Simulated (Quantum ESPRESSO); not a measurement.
# Collinear magnetic orders of LiAg3Ir2O6 with Quantum ESPRESSO, part 2 of 2

Aim: find out which collinear order of LiAg3Ir2O6 costs least.

Quantum ESPRESSO 7.5; LDA; plane waves with GBRV 1.5 LDA potentials, no spin-orbit coupling.

So far, absolute magnetization (μB): step 2 (run 1, typed as ferro ++) 1.07.

## (3) Start 2: antiferro +−

The input, pw.in:

```
&CONTROL
  calculation = 'scf'
  prefix = 'pwscf'
  outdir = './tmp'
  pseudo_dir = './pseudo'
  disk_io = 'nowf'
/
&SYSTEM
  ibrav = 0
  celldm(1) = 8
  nat = 12
  ntyp = 5
  ecutwfc = 40
  ecutrho = 280
  nbnd = 80
  occupations = 'smearing'
  smearing = 'fd'
  degauss = 0.00367493
  nspin = 2
  starting_magnetization(1) = 0
  starting_magnetization(2) = 0
  starting_magnetization(3) = 0.0667
  starting_magnetization(4) = -0.0667
  starting_magnetization(5) = 0
/
&ELECTRONS
  conv_thr = 2.4d-08
  electron_maxstep = 150
  mixing_beta = 0.3
/
ATOMIC_SPECIES
Li      6.9400 li_lda_v1.4.uspp.F.UPF
Ag    107.8682 ag_lda_v1.4.uspp.F.UPF
Ir1   192.2170 ir_lda_v1.2.uspp.F.UPF
Ir2   192.2170 ir_lda_v1.2.uspp.F.UPF
O      15.9990 o_lda_v1.2.uspp.F.UPF
CELL_PARAMETERS alat
   0.6244009439412   -1.0806989383086    0.0000000000000
   0.6244009439412    1.0806989383086    0.0000000000000
  -0.4250844905124    0.0000000000000    1.4761234907103
ATOMIC_POSITIONS crystal
Li      0.0000000000    0.0000000000    0.0000000000
Ag      0.1680000000    0.8320000000    0.5000000000
Ag      0.8320000000    0.1680000000    0.5000000000
Ag      0.5000000000    0.5000000000    0.5000000000
Ir1     0.6661000000    0.3339000000    0.0000000000
Ir2     0.3339000000    0.6661000000    0.0000000000
O       0.4050000000    0.4050000000    0.1900000000
O       0.5950000000    0.5950000000    0.8100000000
O       0.0630000000    0.7270000000    0.1660000000
O       0.2730000000    0.9370000000    0.8340000000
O       0.9370000000    0.2730000000    0.8340000000
O       0.7270000000    0.0630000000    0.1660000000
K_POINTS automatic
4 4 4 0 0 0
```

On the command line:

```console
$ OMP_NUM_THREADS=1 mpirun -n 4 pw.x -nk 4 -in pw.in > pw.out
```

The program printed:

```text
[banner, memory and clock lines left out]
Program PWSCF v.7.5 starts

     Message from routine setup:
     using ibrav=0 with symmetry is DISCOURAGED, use correct ibrav instead

     bravais-lattice index     =            0
     lattice parameter (alat)  =       8.0000  a.u.
     unit-cell volume          =    1019.9783 (a.u.)^3
     number of atoms/cell      =           12
     number of atomic types    =            5
     number of electrons       =       126.00
     number of Kohn-Sham states=           80
     kinetic-energy cutoff     =      40.0000  Ry
     charge density cutoff     =     280.0000  Ry
     scf convergence threshold =      2.4E-08
     mixing beta               =       0.3000
     number of iterations used =            8  plain     mixing
     Exchange-correlation= SLA  PZ   NOGX NOGC
                           (   1   1   0   0   0   0   0)

     celldm(1)=   8.000000  celldm(2)=   0.000000  celldm(3)=   0.000000
     celldm(4)=   0.000000  celldm(5)=   0.000000  celldm(6)=   0.000000

     crystal axes: (cart. coord. in units of alat)
               a(1) = (   0.624401  -1.080699   0.000000 )
               a(2) = (   0.624401   1.080699   0.000000 )
               a(3) = (  -0.425084   0.000000   1.476123 )

     reciprocal axes: (cart. coord. in units 2 pi/alat)
               b(1) = (  0.800768 -0.462664  0.230600 )
               b(2) = (  0.800768  0.462664  0.230600 )
               b(3) = ( -0.000000  0.000000  0.677450 )

     PseudoPot. # 1 for Li read from file:
     li_lda_v1.4.uspp.F.UPF
     Pseudo is Ultrasoft, Zval =  3.0

     PseudoPot. # 2 for Ag read from file:
     ag_lda_v1.4.uspp.F.UPF
     Pseudo is Ultrasoft + core correction, Zval = 19.0

     PseudoPot. # 3 for Ir read from file:
     ir_lda_v1.2.uspp.F.UPF
     Pseudo is Ultrasoft + core correction, Zval = 15.0

     PseudoPot. # 4 for Ir read from file:
     ir_lda_v1.2.uspp.F.UPF
     Pseudo is Ultrasoft + core correction, Zval = 15.0

     PseudoPot. # 5 for O  read from file:
     o_lda_v1.2.uspp.F.UPF
     Pseudo is Ultrasoft + core correction, Zval =  6.0

     atomic species   valence    mass     pseudopotential
     Li                3.00     6.94000     Li( 1.00)
     Ag               19.00   107.86820     Ag( 1.00)
     Ir1              15.00   192.21700     Ir( 1.00)
     Ir2              15.00   192.21700     Ir( 1.00)
     O                 6.00    15.99900     O ( 1.00)

     Starting magnetic structure
     atomic species   magnetization
     Li              0.000
     Ag              0.000
     Ir1             0.067
     Ir2            -0.067
     O               0.000

      2 Sym. Ops. (no inversion) found

   Cartesian axes

     site n.     atom                  positions (alat units)
         1        Li     tau(   1) = (   0.0000000   0.0000000   0.0000000  )
         2        Ag     tau(   2) = (   0.4118587   0.7175841   0.7380617  )
         3        Ag     tau(   3) = (   0.4118587  -0.7175841   0.7380617  )
         4        Ag     tau(   4) = (   0.4118587   0.0000000   0.7380617  )
         5        Ir1    tau(   5) = (   0.6244009  -0.3590082   0.0000000  )
         6        Ir2    tau(   6) = (   0.6244009   0.3590082   0.0000000  )
         7        O      tau(   7) = (   0.4249987   0.0000000   0.2804635  )
         8        O      tau(   8) = (   0.3987187  -0.0000000   1.1956600  )
         9        O      tau(   9) = (   0.4227127   0.7175841   0.2450365  )
        10        O      tau(  10) = (   0.4010047   0.7175841   1.2310870  )
        11        O      tau(  11) = (   0.4010047  -0.7175841   1.2310870  )
        12        O      tau(  12) = (   0.4227127  -0.7175841   0.2450365  )

     number of k points=    24  Fermi-Dirac smearing, width (Ry)=  0.0037
                       cart. coord. in units 2pi/alat
        k(    1) = (   0.0000000   0.0000000   0.0000000), wk =   0.0156250
        k(    2) = (   0.0000000   0.0000000   0.1693625), wk =   0.0312500
        k(    3) = (   0.0000000   0.0000000  -0.3387250), wk =   0.0156250
        k(    4) = (   0.2001919   0.1156659   0.0576500), wk =   0.0625000
        k(    5) = (   0.2001919   0.1156659   0.2270125), wk =   0.0625000
        [... 19 further k-points ...]

     Dense  grid:    80675 G-vectors     FFT dimensions: (  54,  54,  72)

     Smooth grid:    34805 G-vectors     FFT dimensions: (  45,  45,  50)

     Check: negative core charge=   -0.000002
     Generating pointlists ...
     new r_m :   0.1989 (alat units)  1.5915 (a.u.) for type    1
     new r_m :   0.1888 (alat units)  1.5107 (a.u.) for type    2
     new r_m :   0.1975 (alat units)  1.5802 (a.u.) for type    3
     new r_m :   0.1975 (alat units)  1.5802 (a.u.) for type    4
     new r_m :   0.1888 (alat units)  1.5107 (a.u.) for type    5

     Initial potential from superposition of free atoms

     starting charge     123.0491, renormalised to     126.0000

     negative rho (up, down):  3.625E-01 3.625E-01
     Starting wfcs are   92 randomized atomic wfcs

     Self-consistent Calculation

     iteration #  1     ecut=    40.00 Ry     beta= 0.30
     Davidson diagonalization with overlap
     ethr =  1.00E-02,  avg # of iterations =  2.2

     negative rho (up, down):  3.343E-01 3.343E-01

     total energy              =   -1455.99304972 Ry
     estimated scf accuracy    <      11.65634930 Ry

     total magnetization       =     0.00 Bohr mag/cell
     absolute magnetization    =     0.51 Bohr mag/cell

     iteration #  2     ecut=    40.00 Ry     beta= 0.30
     Davidson diagonalization with overlap
     ethr =  9.25E-03,  avg # of iterations =  2.1

     negative rho (up, down):  3.255E-01 3.255E-01

     total energy              =   -1458.37879134 Ry
     estimated scf accuracy    <       1.21336667 Ry

     total magnetization       =    -0.00 Bohr mag/cell
     absolute magnetization    =     0.79 Bohr mag/cell

     [... further iterations left out ...]

     iteration # 18     ecut=    40.00 Ry     beta= 0.30
     Davidson diagonalization with overlap
     ethr =  2.25E-11,  avg # of iterations =  2.7

     negative rho (up, down):  3.147E-01 3.146E-01

     total energy              =   -1458.57813336 Ry
     estimated scf accuracy    <       0.00000004 Ry

     total magnetization       =     0.00 Bohr mag/cell
     absolute magnetization    =     0.00 Bohr mag/cell

     iteration # 19     ecut=    40.00 Ry     beta= 0.30
     Davidson diagonalization with overlap
     ethr =  2.25E-11,  avg # of iterations =  2.0

     negative rho (up, down):  3.147E-01 3.146E-01

     Magnetic moment per site  (integrated on atomic sphere of radius R)
     atom   1 (R=0.199)  charge=  2.1734  magn=  0.0000
     atom   2 (R=0.189)  charge= 14.7281  magn=  0.0000
     atom   3 (R=0.189)  charge= 14.7281  magn=  0.0000
     atom   4 (R=0.189)  charge= 14.7044  magn=  0.0000
     atom   5 (R=0.198)  charge=  9.8991  magn=  0.0002
     atom   6 (R=0.198)  charge=  9.8990  magn=  0.0001
     atom   7 (R=0.189)  charge=  5.2717  magn=  0.0000
     atom   8 (R=0.189)  charge=  5.2717  magn=  0.0000
     atom   9 (R=0.189)  charge=  5.2666  magn= -0.0000
     atom  10 (R=0.189)  charge=  5.2666  magn= -0.0000
     atom  11 (R=0.189)  charge=  5.2666  magn=  0.0001
     atom  12 (R=0.189)  charge=  5.2666  magn=  0.0001

     End of self-consistent calculation

     [... lines left out ...]
     the Fermi energy is    11.4999 ev

!    total energy              =   -1458.57813336 Ry
     estimated scf accuracy    <          9.1E-09 Ry
     smearing contrib. (-TS)   =      -0.00649780 Ry
     internal energy E=F+TS    =   -1458.57163556 Ry

     The total energy is F=E-TS. E is the sum of the following terms:
     one-electron contribution =    -608.46259491 Ry
     hartree contribution      =     366.87839353 Ry
     xc contribution           =    -231.85914618 Ry
     ewald contribution        =    -985.12828800 Ry

     total magnetization       =     0.00 Bohr mag/cell
     absolute magnetization    =     0.00 Bohr mag/cell

     convergence has been achieved in  19 iterations
```

It took 2.9 min on 4 MPI ranks of Arm Neoverse V2, shared host; peak memory 1.2 GiB.

Spin moment in the atom's sphere by atom:

```tsv
atom	spin moment in the atom's sphere (μB)
Li1	0.0000
Ag2	0.0000
Ag3	0.0000
Ag4	0.0000
Ir5	0.0002
Ir6	0.0001
O7	0.0000
O8	0.0000
O9	0.0000
O10	0.0000
O11	0.0001
O12	0.0001
```

Read from the output:

| Quantity | Value |
| --- | --- |
| smearing term TS | 0.08841 eV |
| magnetization | 0 μB |
| absolute magnetization | 0 μB |
| final state | non-magnetic |

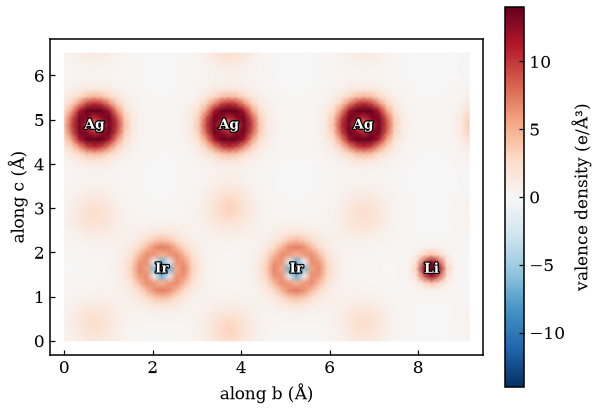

Valence density in the bc plane of the conventional cell at fractional x = 0.000, with atoms of Li and Ag and Ir within 0.2 Å of it. It is the smooth field of the valence electrons, not physical close to the nuclei. The map starts off the cell's origin, so that atoms lie inside it.

## (4) The states side by side

An order is kept where moments of 0.15 μB or more survive with the typed signs; meshes match where a doubled cell samples the same k points as the first cell.

Orders:

```tsv
start	final state	typed order kept	energy over the lowest (meV a seeded atom)	largest site moment (μB)	net moment (μB a cell of the first run)	mesh matched	CPU time (s)
ferro ++	ferromagnetic	yes	0	0.2479	1.007	yes	653.1
antiferro +-	non-magnetic	no	1.235	0	6.83e-4	yes	702.9
```

## (5) Results

```yaml
lowest_state_found: ferromagnetic (from ferro ++)
largest_site_moment: 0.248 μB
state_without_moments: 1.24 meV a seeded atom higher
```

**Reading.** At this level spin polarisation gains little. 1 start lost its moments. Only these 2 starts were compared; other wavevectors, canted and longer-period orders were not.

[Logs and program files are shortened in this print: banners, set-up blocks, solver, clock and traceback lines can be left out without a mark of their own.]

[Logs are printed without paths, hosts, clocks, repeated set-up lines and the standing remarks that a program may print on its own settings, such as how far it seeks lower states.]

[Hosts, paths, dates, database ids (printed as entryN), source tags and the programs' standing remarks are cut or masked in the printed files.]

[Where a cell is said to come from a database of computed structures, the database is the Materials Project.]
